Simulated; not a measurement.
# (ClBe-mu-NH2)2 (Be₂Cl₂H₄N₂): one molecule under many settings

Aim: run (ClBe-mu-NH2)2 (Be₂Cl₂H₄N₂) under a spread of inputs, and see what each costs and gives.

The runs use an electronic-structure code, Gaussian basis; the settings change from run to run.

### Step 1. The relaxed structure

The geometry comes from an earlier relaxation with PBE-D4/def2-SVP; it is a stationary point, not always the lowest conformer.

10 atoms, charge 0, spin multiplicity 1.

Atoms are counted from 1 here; the program's logs count them from 0.

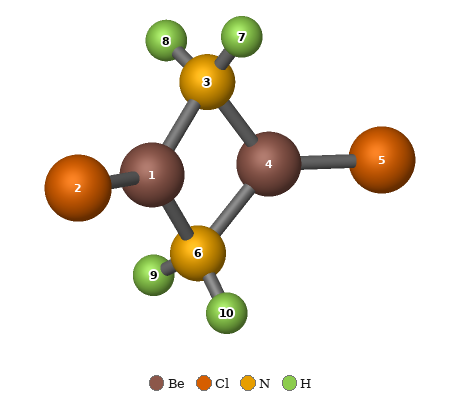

The geometry (beryllium brown, chlorine orange, nitrogen amber, hydrogen green); atoms are numbered from 1 in the order of the file.

As a file:

```xyz
10

Be    1.09809   -0.16090    0.27040
Cl    2.94418   -0.13510    0.59094
N    -0.23207    0.41807    1.16640
Be   -1.06218    0.27671   -0.31624
Cl   -2.67483    1.00322   -0.93510
N     0.17450   -0.60357   -1.09281
H    -0.16807    1.34077    1.61904
H    -0.56266   -0.21557    1.91129
H    -0.00525   -1.61581   -1.18598
H     0.48831   -0.30781   -2.02793
```

### Step 2. B97M-V/def2-SVP

Set apart from the defaults: charge +1, multiplicity 2, coordinates scaled by 1.25.

Contents of in.yaml:

```yaml
crystal:
  periodic: [false, false, false]
  atoms:
    - {symbol: Be, position_ang: [1.372612, -0.201127, 0.337997]}
    - {symbol: Cl, position_ang: [3.680220, -0.168870, 0.738676]}
    - {symbol: N, position_ang: [-0.290088, 0.522593, 1.458006]}
    - {symbol: Be, position_ang: [-1.327730, 0.345890, -0.395305]}
    - {symbol: Cl, position_ang: [-3.343543, 1.254021, -1.168879]}
    - {symbol: N, position_ang: [0.218131, -0.754469, -1.366008]}
    - {symbol: H, position_ang: [-0.210089, 1.675963, 2.023799]}
    - {symbol: H, position_ang: [-0.703332, -0.269465, 2.389108]}
    - {symbol: H, position_ang: [-0.006566, -2.019767, -1.482476]}
    - {symbol: H, position_ang: [0.610384, -0.384757, -2.534906]}
basis:
  gaussian: {orbitals: def2-SVP}
total_charge: 1
magnetization: {spin_polarized: true, initial_magnetization: 1}
hamiltonian: {xc: {name: B97M-V}}
scf: {omitted_lower_state_checks: [starts]}
```

The run is started by

```console
> dft run in.yaml --threads 4 --pin off --events-out ev --progress --plain --max-ram 3916MiB
```

The log of the run, cut to the lines that bear on the results:

```text
Functional definition: B97M-V
  name "B97M-V"
  cite "Mardirossian & Head-Gordon, J. Chem. Phys. 142, 074111 (2015) doi:10.1063/1.4907719"
  cite "Becke, J. Chem. Phys. 107, 8554 (1997) doi:10.1063/1.475007"
  cite "Vydrov & Van Voorhis, J. Chem. Phys. 133, 244103 (2010) doi:10.1063/1.3521275"
  # Of w^i u^j: cxij and so on, Table III.
[...]
  gx(w, u) = cx00 + cx01*u + cx02*u^2 + (cx10 + cx11*u)*w
  gss(w, u) = css00 + css02*u^2 + css10*w + (css32*w^3 + css42*w^4)*u^2
  gos(w, u) = cos00 + cos01*u + cos03*u^3 + cos10*w + cos32*w^3*u^2
[...]
      + integral(e_c_pw_mod_opposite_spin*gos(b97_w_opposite, b97_u_opposite)) + vv10(b, c)
[...]
1234 factors; their error is unknown
[...]
mean field -28866.47166399 eV, -1060.8232672543 hartree, gradient 2.0e-6 eV, S^2 0.754146; 0 other end points of the search recorded, 0 dependent functions left out
reference -28866.47173963 eV, -1060.8232700343 hartree; 30, 29 occupied and 72, 73 virtual orbitals, 1234 factors
Total energy: -28866.47173963 eV, -1060.8232700343 hartree
Checks for a lower state left out: starts
```

Wall time 22 s (4 threads of Intel Xeon at 2.50GHz, shared host).

⟨S²⟩ 0.754.

### Step 3. revPBE0/def2-mTZVP

This run has unrestricted orbitals, atoms shaken by 0.03 Å, a grid of angular degree 23.

Contents of in.yaml:

```yaml
crystal:
  periodic: [false, false, false]
  atoms:
    - {symbol: Be, position_ang: [1.134572, -0.073749, 0.259004]}
    - {symbol: Cl, position_ang: [2.937947, -0.188883, 0.612757]}
    - {symbol: N, position_ang: [-0.210330, 0.483777, 1.182347]}
    - {symbol: Be, position_ang: [-1.081951, 0.283528, -0.338023]}
    - {symbol: Cl, position_ang: [-2.655975, 0.990566, -0.962561]}
    - {symbol: N, position_ang: [0.189302, -0.610601, -1.135976]}
    - {symbol: H, position_ang: [-0.207522, 1.347989, 1.636850]}
    - {symbol: H, position_ang: [-0.529665, -0.291243, 1.908255]}
    - {symbol: H, position_ang: [0.002239, -1.647230, -1.177950]}
    - {symbol: H, position_ang: [0.472982, -0.319757, -2.001184]}
basis:
  gaussian: {orbitals: def2-mTZVP, final_grid: {core_spheres: 8, valence_spheres: 7, degree: 23}}
magnetization: {spin_polarized: true, initial_magnetization: 0}
hamiltonian: {xc: {name: revPBE0}}
scf: {omitted_lower_state_checks: [starts]}
output: {forces: true}
```

The command is unchanged.

The log of the run, cut to the lines that bear on the results:

```text
Functional definition: revPBE0
  name "revPBE0"
  cite "Zhang & Yang, Phys. Rev. Lett. 80, 890 (1998) doi:10.1103/PhysRevLett.80.890"
  cite "Adamo & Barone, J. Chem. Phys. 110, 6158 (1999) doi:10.1063/1.478522"
  cite "Perdew, Burke & Ernzerhof, Phys. Rev. Lett. 77, 3865 (1996) doi:10.1103/PhysRevLett.77.3865"
[...]
1116 factors; integrals over basis functions are off by at most 1.1e-3 eV
[...]
mean field -28896.48893504 eV, -1061.9263816191 hartree, gradient 1.0e-5 eV, S^2 0.000000; 0 other end points of the search recorded, 0 dependent functions left out
[...]
reference -28896.48899186 eV, -1061.9263837070 hartree; 30, 30 occupied and 86, 86 virtual orbitals, 1116 factors
Total energy: -28896.48899186 eV, -1061.9263837070 hartree
Atom 0 at     1.134572    -0.073749     0.259004 Å, force    -1.121971    -0.338765    -0.275326 eV/Å
Atom 1 at     2.937947    -0.188883     0.612757 Å, force     0.495031     0.037676     0.071209 eV/Å
Atom 2 at    -0.210330     0.483777     1.182347 Å, force    -0.848476    -4.085694    -0.355411 eV/Å
Atom 3 at    -1.081951     0.283528    -0.338023 Å, force     1.263920    -0.366939     0.441823 eV/Å
Atom 4 at    -2.655975     0.990566    -0.962561 Å, force    -0.526721     0.214312    -0.168051 eV/Å
Atom 5 at     0.189302    -0.610601    -1.135976 Å, force    -1.366769    -1.525956     3.982631 eV/Å
Atom 6 at    -0.207522     1.347989     1.636850 Å, force    -0.059983     1.519232     1.043242 eV/Å
Atom 7 at    -0.529665    -0.291243     1.908255 Å, force     0.899148     2.282303    -1.794864 eV/Å
Atom 8 at     0.002239    -1.647230    -1.177950 Å, force     0.404259     1.498570    -0.051545 eV/Å
Atom 9 at     0.472982    -0.319757    -2.001184 Å, force     0.861563     0.765262    -2.893710 eV/Å
Dipole moment:    -0.138104    -0.315310     0.146997 e Å
Checks for a lower state left out: starts
```

Run time: 9.6 s. Hardware: 4 threads of Intel Xeon at 2.50GHz, shared host.

Largest force 4.479 eV/Å, dipole 1.80 D, ⟨S²⟩ 0.000.

### Step 4. wPBEh/6-31G*

Contents of in.yaml:

```yaml
crystal:
  periodic: [false, false, false]
  atoms:
    - {symbol: Be, position_ang: [1.098090, -0.160902, 0.270397]}
    - {symbol: Cl, position_ang: [2.944176, -0.135096, 0.590941]}
    - {symbol: N, position_ang: [-0.232071, 0.418075, 1.166405]}
    - {symbol: Be, position_ang: [-1.062184, 0.276712, -0.316244]}
    - {symbol: Cl, position_ang: [-2.674835, 1.003217, -0.935104]}
    - {symbol: N, position_ang: [0.174505, -0.603575, -1.092806]}
    - {symbol: H, position_ang: [-0.168071, 1.340770, 1.619039]}
    - {symbol: H, position_ang: [-0.562665, -0.215572, 1.911287]}
    - {symbol: H, position_ang: [-0.005252, -1.615814, -1.185980]}
    - {symbol: H, position_ang: [0.488308, -0.307806, -2.027925]}
basis:
  gaussian: {orbitals: "6-31G*"}
hamiltonian: {xc: {name: wPBEh}}
scf: {omitted_lower_state_checks: [starts]}
output: {forces: true}
```

The command is unchanged.

The log of the run, cut to the lines that bear on the results:

```text
Functional definition: wPBEh
  name "wPBEh"
  cite "Heyd, Scuseria & Ernzerhof, J. Chem. Phys. 118, 8207 (2003) doi:10.1063/1.1564060"
  cite "Krukau, Vydrov, Izmaylov & Scuseria, J. Chem. Phys. 125, 224106 (2006) doi:10.1063/1.2404663"
  cite "Heyd & Scuseria, J. Chem. Phys. 120, 7274 (2004) doi:10.1063/1.1668634"
  cite "Ernzerhof & Perdew, J. Chem. Phys. 109, 3313 (1998) doi:10.1063/1.476928"
  cite "Perdew, Burke & Ernzerhof, Phys. Rev. Lett. 77, 3865 (1996) doi:10.1103/PhysRevLett.77.3865"
  parent pbe
[...]
1006 factors; integrals over basis functions are off by at most 1.1e-3 eV
122 factors; integrals over basis functions are off by at most 3.6e-7 eV
[...]
mean field -28888.72568757 eV, -1061.6410875367 hartree, gradient 4.1e-5 eV, S^2 0.000000; 0 other end points of the search recorded, 0 dependent functions left out
[...]
Atom 1 at     2.944176    -0.135096     0.590941 Å, force    -0.228911    -0.007067    -0.037994 eV/Å
Atom 2 at    -0.232071     0.418075     1.166405 Å, force    -0.090439     0.083070     0.395480 eV/Å
Atom 3 at    -1.062184     0.276712    -0.316244 Å, force     0.128631    -0.023554     0.033865 eV/Å
Atom 4 at    -2.674835     1.003217    -0.935104 Å, force     0.197672    -0.093467     0.077915 eV/Å
Atom 5 at     0.174505    -0.603575    -1.092806 Å, force     0.040687    -0.243993    -0.332738 eV/Å
Atom 6 at    -0.168071     1.340770     1.619039 Å, force    -0.018310    -0.458712    -0.274839 eV/Å
Atom 7 at    -0.562665    -0.215572     1.911287 Å, force     0.174072     0.296388    -0.420195 eV/Å
Atom 8 at    -0.005252    -1.615814    -1.185980 Å, force     0.081610     0.528521     0.093873 eV/Å
Atom 9 at     0.488308    -0.307806    -2.027925 Å, force    -0.157880    -0.109550     0.500078 eV/Å
Dipole moment:    -0.115408    -0.371981     0.147440 e Å
Checks for a lower state left out: starts
```

Wall time 8 s (4 threads of Intel Xeon at 2.50GHz, shared host).

Largest force 0.543 eV/Å, dipole 2.00 D.

### Step 5. BLYP/6-31G*

This run has multiplicity 3, atoms shaken by 0.08 Å, D3(BJ) with three-body dispersion, the search for lower states set to off.

Contents of in.yaml:

```yaml
crystal:
  periodic: [false, false, false]
  atoms:
    - {symbol: Be, position_ang: [1.199099, -0.197995, 0.328249]}
    - {symbol: Cl, position_ang: [2.887560, -0.080264, 0.458558]}
    - {symbol: N, position_ang: [-0.317533, 0.461292, 1.217183]}
    - {symbol: Be, position_ang: [-0.884075, 0.187295, -0.289891]}
    - {symbol: Cl, position_ang: [-2.724915, 0.953763, -0.956719]}
    - {symbol: N, position_ang: [0.085898, -0.492679, -1.213310]}
    - {symbol: H, position_ang: [-0.095229, 1.336544, 1.631009]}
    - {symbol: H, position_ang: [-0.662508, -0.210500, 1.867360]}
    - {symbol: H, position_ang: [-0.019295, -1.611682, -1.342258]}
    - {symbol: H, position_ang: [0.420869, -0.249359, -1.951977]}
basis:
  gaussian: {orbitals: "6-31G*"}
magnetization: {spin_polarized: true, initial_magnetization: 2}
hamiltonian: {xc: {name: BLYP}, dispersion: d3bjatm}
scf: {lower_state_search: off}
```

Launched as before.

The log of the run, cut to the lines that bear on the results:

```text
Functional definition: BLYP
  name "BLYP"
  cite "Becke, Phys. Rev. A 38, 3098 (1988) doi:10.1103/PhysRevA.38.3098"
  cite "Lee, Yang & Parr, Phys. Rev. B 37, 785 (1988) doi:10.1103/PhysRevB.37.785"
[...]
1256 factors; their error is unknown
[...]
mean field -28890.85942078 eV, -1061.7195007860 hartree, gradient 6.2e-6 eV, S^2 2.002056; 0 other end points of the search recorded, 0 dependent functions left out
reference -28890.85977746 eV, -1061.7195138934 hartree; 31, 29 occupied and 75, 77 virtual orbitals, 1256 factors
Total energy: -28891.45804424 eV, -1061.7414997923 hartree
Checks for a lower state left out: stability, starts, cluster_reference, orbital_swaps, neighbouring_geometries, increment
```

It took 6 s on 4 threads of Intel Xeon at 2.50GHz, shared host.

⟨S²⟩ 2.002.

### Step 6. All runs side by side

| level | charge | multiplicity | geometry | functions | energy (eV) | time |
| --- | --- | --- | --- | --- | --- | --- |
| B97M-V/def2-SVP | 1 | 2 | scaled | 102 | -28866.472 | 22 s |
| revPBE0/def2-mTZVP | 0 | 1 | shaken | 116 | -28896.489 | 9.6 s |
| wPBEh/6-31G* | 0 | 1 | relaxed | 106 | -28888.726 | 8 s |
| BLYP/6-31G* | 0 | 3 | shaken | 106 | -28891.458 | 6 s |

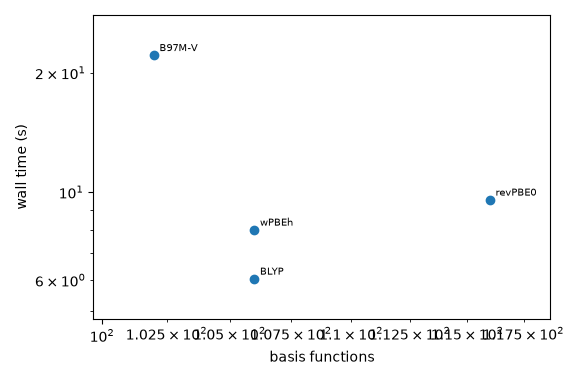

Wall time against the number of basis functions (shared host).

### Step 7. What came out

| quantity | value |
| --- | --- |
| runs | 4 |
| quickest | BLYP/6-31G*, 6 s |
| slowest | B97M-V/def2-SVP, 22 s |

In words: The runs differ in state or geometry as well as level, so their energies can't be set against each other. B97M-V/def2-SVP took 4 times as long as BLYP/6-31G*. The jobs differ in tasks and options as well as level. At the PBE-D4/def2-SVP geometry and in the same state, runs without warnings or point charges leave forces up to 0.54 eV/Å (wPBEh/6-31G*), against 4.5 eV/Å where the atoms were moved.
